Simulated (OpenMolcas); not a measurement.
# quartet OH, step by step

Aim: a single-point energy (UHF/6-31G), then a single-point energy (CASSCF(3,3)/6-31G), then a single-point energy (CASPT2(3,3)/6-31G), then a single-point energy (SC-NEVPT2(3,3)/6-31G), then the energy (MRCI(3,3)/6-31G) of quartet OH. 

The results are computed with OpenMolcas 26.06.

**What is known from experiment.**

The best established values for the free radical concern the A ²Σ⁺–X ²Π transition. Comb-referenced laser-induced fluorescence on a cold molecular beam puts the v = 0 origin of A at 971954529.2 MHz for ¹⁶OH and at 973940524.8 MHz for ¹⁶OD, the latter with errors of 0.021 and 0.062 MHz [1]. These are origins of an effective Hamiltonian written in N². The stretch is softer in A than in X, so zero-point energy lowers the origin by roughly 280 cm⁻¹ in OH and 200 cm⁻¹ in OD relative to the difference between the potential minima.

For OD, a fit to earlier term values gives 32528.873 cm⁻¹, counted from the lowest X level [2]. This is about 42 cm⁻¹ above the beam value because the zero of energy differs.

The rotational constants of A (v = 0) are 508601.5809 ± 0.0053 MHz for OH and 271124.841 ± 0.013 MHz for OD [1]. For X (v = 0), a global fit from earlier work gives 555661.4693 and 296158.6891 MHz [1], while another set based on earlier data has 18.5504 and 9.8831 cm⁻¹ [2]. The two OH values differ by about 0.016 cm⁻¹, probably through the form of the Hamiltonian. The spin-orbit constant of X in OH, also from earlier data, is −139.0746 cm⁻¹ [2].

Hyperfine constants of A (v = 0) come from fits that join the beam lines to earlier splittings. For the proton, b_F is 772.077 ± 0.026 MHz and c is 161.732 ± 0.068 MHz; for the deuteron they are 118.468 ± 0.020 and 24.863 ± 0.056 MHz, with eQq₀ = 0.277 ± 0.026 MHz [1]. The ratios of H to D, near 6.5, are those expected from the nuclear moments.

The D ²Σ⁻ state was measured by vacuum-ultraviolet Fourier-transform absorption in discharges through water vapour and helium. Counted from the lowest X level, its v = 0 and v = 1 origins are 81798.3457 ± 0.0084 and 84361.745 ± 0.033 cm⁻¹ in OH, and 81904.8700 ± 0.0092 and 83813.5024 ± 0.0059 cm⁻¹ in OD [2]. The vibrational intervals are thus 2563.40 and 1908.63 cm⁻¹. In OD, B is 8.22893 ± 0.00045 cm⁻¹ for v = 0 and 8.0568 ± 0.0059 cm⁻¹ for v = 1 [2].

Matrix values are less direct. The OH stretch lies at 3548.5 cm⁻¹ in irradiated, carbon-doped solid argon at 10 K [4]. A harmonic frequency for the free radical should be roughly 190 cm⁻¹ higher, mostly through anharmonicity, with some 20 cm⁻¹ due to the matrix. In solid neon at 7 K, OH from photolysed trace water shows sharp lines at 308 and 283 nm [3], which match the 0–0 and 1–0 bands of A–X.

The most doubtful value for structural comparison is B = 15.201 ± 0.014 cm⁻¹ for D (v = 0) in OH, a locally perturbed level fitted with higher-order terms [2]. It is about two per cent below what mass scaling from OD gives.

Sources

[1] "Precision spectra of $A\, ^2\Sigma^+,v'=0 \leftarrow X\, ^2\Pi_{3/2},v''=0,J''=3/2$ transitions in $^{16}$OH and $^{16}$OD" (2018, arXiv:1805.10194)
[2] "High-resolution one-photon absorption spectroscopy of the $D\,{}^2\Sigma^- \leftarrow X\,{}^2\Pi$ system of radical OH and OD" (2017, arXiv:1709.02509)
[3] "Can neutral and ionized PAHs be carriers of the UV extinction bump and the diffuse interstellar bands?" (2011, arXiv:1108.2972)
[4] "Laboratory experiments on the low temperature formation of carbonaceous grains in the ISM" (2017, arXiv:1710.08445)

This is context; the session makes no direct comparison.

## (1) The molecule

OH: 2 atoms, total charge 0, spin state quartet. SMILES of the parent species: `[OH]`. The shape is that of a PBE0-D4/def2-TZVP optimisation. That shape belongs to the parent species and isn't relaxed for this state.

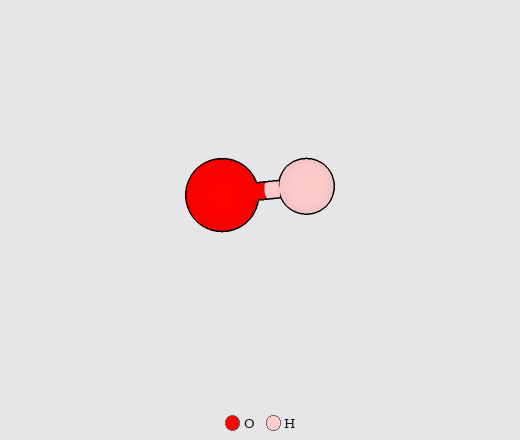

Viewed from a chosen angle; oxygen red, hydrogen pink.

## (2) A single-point energy at UHF/6-31G (run 1)

Input file step1.input:

```
* HO Hartree-Fock

&GATEWAY
 BasLib
 $CurrDir
 BasisSet
 O.6-31G....
 O1 0.415880 -0.133150 0.214550 angstrom
 End of Basis
 BasisSet
 H.6-31G....
 H2 -0.415880 0.133150 -0.214550 angstrom
 End of Basis

&SEWARD

&SCF
 UHF
 Spin
 4
 Scramble
 0.25
 PrOrbitals
 1 1
```

The basis set 6-31G is read from a file made from the Basis Set Exchange's data (not shown).

The run is started by

```console
$ export MOLCAS_MEM=1860
$ pymolcas step1.input > step1.log
```

The program printed:

```text
--- Start Module: gateway ---
[...]
--- Stop Module: gateway /rc=_RC_ALL_IS_WELL_ ---
--- Start Module: seward ---
[...]
      Basis functions           11
--- Stop Module: seward /rc=_RC_ALL_IS_WELL_ ---
--- Start Module: scf ---
[...]
       Convergence after  14 Iterations
[...]
::    Total SCF energy                                -75.1079336924
[...]
      Total spin, S                                     1.5013811373
[...]
      Total electronic charge=    9.000000
      Total            charge=   -0.000000
[...]
      Dipole Moment (debye):
      Origin of the operator (angstrom)=    0.3666   -0.1174    0.1891
                   X=  2.0645E+00               Y= -6.6096E-01               Z=  1.0650E+00           Total=  2.4152E+00
      Quadrupole Moment (debye*angstrom):
[...]
--- Stop Module: scf /rc=_RC_ALL_IS_WELL_ ---
[...]
```

Run time: 1.7 s. Hardware: 1 thread of Arm Neoverse V2, shared host; peak memory 0.37 GiB.

## (3) The energy at CASSCF(3,3)/6-31G (run 2)

Input file step2.input:

```
* HO CASSCF
>>> EXPORT MOLCAS_PRINT=2

&GATEWAY
 BasLib = $CurrDir
 BasisSet
 O.6-31G....
 O1 0.415880 -0.133150 0.214550 angstrom
 End of Basis
 BasisSet
 H.6-31G....
 H2 -0.415880 0.133150 -0.214550 angstrom
 End of Basis

&SEWARD

&RASSCF
 FileOrb = $CurrDir/step1.UnaOrb
 Spin = 4
 Nactel = 3 0 0
 Inactive = 3
 Ras2 = 3
 OrbListing = Nothing
```

The basis set 6-31G is read from a file made from the Basis Set Exchange's data (not shown).

The run is started by

```console
$ export MOLCAS_MEM=1860
$ pymolcas step2.input > step2.log
```

The program printed:

```text
--- Start Module: gateway ---
[...]
--- Stop Module: gateway /rc=_RC_ALL_IS_WELL_ ---
--- Start Module: seward ---
[...]
      Basis functions           11
--- Stop Module: seward /rc=_RC_ALL_IS_WELL_ ---
--- Start Module: rasscf ---
[...]
      Number of active orbitals                  3
[...]
      Spin quantum number                      1.5
[...]
      Active orbitals                            3
[...]
      Number of CSFs                             1
[...]
      Number of root(s) required                 1
[...]
      Convergence after  7 iterations
[...]
      printout of CI-coefficients larger than  0.05 for root  1
      energy=     -75.103712
      conf/sym  111     Coeff  Weight
             1  uuu   1.00000 1.00000
      Natural orbitals and occupation numbers for root  1
      sym 1:   1.000000   1.000000   1.000000
      ************************************************************************************************************************
      *                                                    Final results                                                     *
[...]
::    RASSCF root number  1 Total energy:    -75.10371195
[...]
      Total electronic charge=    9.000000
      Total            charge=   -0.000000
[...]
      Dipole Moment (debye):
      Origin of the operator (angstrom)=    0.3666   -0.1174    0.1891
                   X=  2.0354E+00               Y= -6.5178E-01               Z=  1.0501E+00           Total=  2.3813E+00
      Quadrupole Moment (debye*angstrom):
[...]
--- Stop Module: rasscf /rc=_RC_ALL_IS_WELL_ ---
[...]
```

Run time: 1.6 s. Hardware: 1 thread of Arm Neoverse V2, shared host; peak memory 0.37 GiB.

## (4) A single-point energy at CASPT2(3,3)/6-31G (run 3)

Input file step3.inp:

```
>>> EXPORT MOLCAS_PRINT=2

&gateway
  baslib=$CurrDir
  basisset
  O.6-31G....
  O1 0.415880 -0.133150 0.214550 angstrom
  End of Basis
  basisset
  H.6-31G....
  H2 -0.415880 0.133150 -0.214550 angstrom
  End of Basis

&seward

&rasscf
  fileorb=$CurrDir/step2.RasOrb
  spin=4
  nactel=3 0 0
  inactive=3
  ras2=3
  orblisting=Nothing

&caspt2
  imaginary=0.1
  frozen=1
```

The basis set 6-31G is read from a file made from the Basis Set Exchange's data (not shown).

The run is started by

```console
$ export MOLCAS_MEM=1860
$ pymolcas step3.inp > step3.log
```

The program printed:

```text
--- Start Module: gateway ---
[...]
--- Stop Module: gateway /rc=_RC_ALL_IS_WELL_ ---
[...]
      Basis functions           11
[...]
--- Start Module: rasscf ---
[...]
      Number of active orbitals                  3
[...]
      Spin quantum number                      1.5
[...]
      Active orbitals                            3
[...]
      Number of CSFs                             1
[...]
      Number of root(s) required                 1
[...]
      Convergence after  4 iterations
[...]
      printout of CI-coefficients larger than  0.05 for root  1
      energy=     -75.103712
      conf/sym  111     Coeff  Weight
             1  uuu   1.00000 1.00000
      Natural orbitals and occupation numbers for root  1
      sym 1:   1.000000   1.000000   1.000000
      ************************************************************************************************************************
      *                                                    Final results                                                     *
[...]
::    RASSCF root number  1 Total energy:    -75.10371195
[...]
      Total electronic charge=    9.000000
      Total            charge=   -0.000000
[...]
      Dipole Moment (debye):
      Origin of the operator (angstrom)=    0.3666   -0.1174    0.1891
                   X=  2.0354E+00               Y= -6.5171E-01               Z=  1.0501E+00           Total=  2.3813E+00
      Quadrupole Moment (debye*angstrom):
[...]
--- Stop Module: rasscf /rc=_RC_ALL_IS_WELL_ ---
--- Start Module: caspt2 ---
[...]
 ###    WARNING: User changed nr of frozen orbitals.                         ###
 ###############################################################################
[...]
      E2 (Variational):          -0.0588426212
      Total energy:             -75.1625545748
[...]
      Reference weight:           0.98330
[...]
::    CASPT2 Root  1     Total energy:    -75.16255457
[...]
--- Stop Module: caspt2 /rc=_RC_ALL_IS_WELL_ ---
[...]
```

Run time: 1.6 s. Hardware: 1 thread of Arm Neoverse V2, shared host; peak memory 0.37 GiB.

## (5) The energy at SC-NEVPT2(3,3)/6-31G (run 4)

Input file step4.input:

```
&GATEWAY
  BasLib = $CurrDir
  BasisSet
  O.6-31G....
  O1 0.415880 -0.133150 0.214550 angstrom
  End of Basis
  BasisSet
  H.6-31G....
  H2 -0.415880 0.133150 -0.214550 angstrom
  End of Basis

&SEWARD

&RASSCF
  FileOrb = $CurrDir/step2.RasOrb
  Spin = 4
  Nactel = 3 0 0
  Inactive = 3
  Ras2 = 3
  OrbListing = Nothing

&CASPT2
  SC-NEVPT2
  Frozen = 1
```

The basis set 6-31G is read from a file made from the Basis Set Exchange's data (not shown).

The run is started by

```console
$ export MOLCAS_MEM=1860
$ pymolcas step4.input > step4.log
```

The program printed:

```text
--- Start Module: gateway ---

                                              &GATEWAY

                       available to each process: 1.9 GB of memory, 1 thread

 Basis Set     1 Label: O.6-31G....
 Basis set is read from library:.
 basistype.tbl is not found

 Basis Set     2 Label: H.6-31G....
 Basis set is read from library:.
 basistype.tbl is not found

++    Symmetry information:
      ---------------------

                    Character Table for C1

                             E
                    a        1  x, y, xy, Rz, z, xz, Ry, yz, Rx, I
--

++    Basis set information:
      ----------------------

      Basis set label: O.6-31G.........

[... 151 lines left out ...]
                                         RASSCF iterations: Energy and convergence statistics
[... 19 lines left out ...]
      printout of CI-coefficients larger than  0.05 for root  1
[... 4 lines left out ...]
      Natural orbitals and occupation numbers for root  1
[... 10 lines left out ...]
      RASSCF energy for state  1                    -75.10371195
[... 13 lines left out ...]
      Von Neumann Entropy (Root   1) =  1.50000
[... 57 lines left out ...]
      Spin density orbitals for root   1 are written to the SPDORB.1 file
[... 74 lines left out ...]
 Compute H0 matrices for state    1
[... 4 lines left out ...]
********************************************************************************
  NEVPT2 EQUATION SOLUTION
--------------------------------------------------------------------------------
 ###############################################################################
 ###    Location: AixRd                                                      ###
 ###    File: LUCIEX                                                         ###
 ###    Premature abort while reading buffer from disk                       ###
 ###    End of file reached                                                  ###
 ###############################################################################

--- Stop Module: caspt2 /rc=-6 ---

.########################.
.# Non-zero return code #.
.########################.

    Timing: Wall=1.37 User=1.01 System=0.34
```

Wall time 1.6 s (1 thread of Arm Neoverse V2, shared host); peak memory 0.37 GiB.

The program stopped with an error.

## (6) A single-point energy at MRCI(3,3)/6-31G (run 5)

Input file step5.input:

```
* HO MRCI

&GATEWAY
  BasLib=$CurrDir
  BasisSet
  O.6-31G....
  O1 0.415880 -0.133150 0.214550 angstrom
  End of Basis
  BasisSet
  H.6-31G....
  H2 -0.415880 0.133150 -0.214550 angstrom
  End of Basis

&SEWARD

&RASSCF
  FileOrb=$CurrDir/step2.RasOrb
  Spin=4
  Nactel=3 0 0
  Inactive=3
  Ras2=3
  OrbListing=Nothing

&MOTRA
  LumOrb
  Frozen=1

&GUGA
  Electrons=7
  Spin=4
  Inactive=2
  Active=3
  CIAll=1

&MRCI
  SDCI
```

The basis set 6-31G is read from a file made from the Basis Set Exchange's data (not shown).

The run is started by

```console
$ export MOLCAS_MEM=1860
$ pymolcas step5.input > step5.log
```

The program printed:

```text
--- Start Module: gateway ---
[...]
--- Stop Module: gateway /rc=_RC_ALL_IS_WELL_ ---
[...]
      Basis functions           11
[...]
      Number of active orbitals                  3
[...]
      Spin quantum number                      1.5
[...]
      Active orbitals                            3
[...]
      Number of CSFs                             1
[...]
      Number of root(s) required                 1
[...]
      Convergence after  4 iterations
[...]
      printout of CI-coefficients larger than  0.05 for root  1
      energy=     -75.103712
      conf/sym  111     Coeff  Weight
             1  uuu   1.00000 1.00000
      Natural orbitals and occupation numbers for root  1
      sym 1:   1.000000   1.000000   1.000000
      ************************************************************************************************************************
      *                                                    Final results                                                     *
[...]
::    RASSCF root number  1 Total energy:    -75.10371195
[...]
      Dipole Moment (debye):
      Origin of the operator (angstrom)=    0.3666   -0.1174    0.1891
                   X=  2.0354E+00               Y= -6.5171E-01               Z=  1.0501E+00           Total=  2.3813E+00
      Quadrupole Moment (debye*angstrom):
[...]
      *** WARNING: Default frozen orbitals is overwritten by user input.
      *** Default values:   1
[...]
--- Start Module: guga ---
[...]
--- Stop Module: guga /rc=_RC_ALL_IS_WELL_ ---
--- Start Module: mrci ---
[...]
       (But an ACPF correction will be computed)
       USE THE DEFAULT ACPF G-VALUE GFAC=  0.28571428571428570
[...]
                      CI ENERGY:   -75.16898824
[...]
                ACPF CORRECTION:    -0.00102536
[...]
      Total electronic charge=    9.000000
      Total            charge=   -0.000000
[...]
     ACPF CORRECTION:     -0.00102536
[...]
  CI State   1     Total energy:    -75.16898824     QDav:     -0.00144458     QACPF:     -0.00102536
[...]
--- Stop Module: mrci /rc=_RC_ALL_IS_WELL_ ---
[...]
```

Run time: 1.6 s. Hardware: 1 thread of Arm Neoverse V2, shared host; peak memory 0.37 GiB.

## (7) What came out

```
                                                quantity                value
                          run 1, UHF/6-31G: total energy         -75.10793 Eh
                         run 1, UHF/6-31G: dipole moment               2.42 D
    run 1, UHF/6-31G: HOMO energy (highest over α and β)             -4.70 eV
     run 1, UHF/6-31G: LUMO energy (lowest over α and β)              0.36 eV
                                  run 1, UHF/6-31G: ⟨S²⟩                3.756
                  run 2, CASSCF(3,3)/6-31G: total energy         -75.10371 Eh
run 2, CASSCF(3,3)/6-31G: dipole moment (CASSCF density)               2.38 D
                  run 3, CASPT2(3,3)/6-31G: total energy         -75.16255 Eh
run 3, CASPT2(3,3)/6-31G: dipole moment (CASSCF density)               2.38 D
                    run 5, MRCI(3,3)/6-31G: total energy         -75.16899 Eh
  run 5, MRCI(3,3)/6-31G: dipole moment (CASSCF density)               2.38 D
                             run 4, SC-NEVPT2(3,3)/6-31G  no result (crashed)
```

1 of the 5 runs did not end normally.
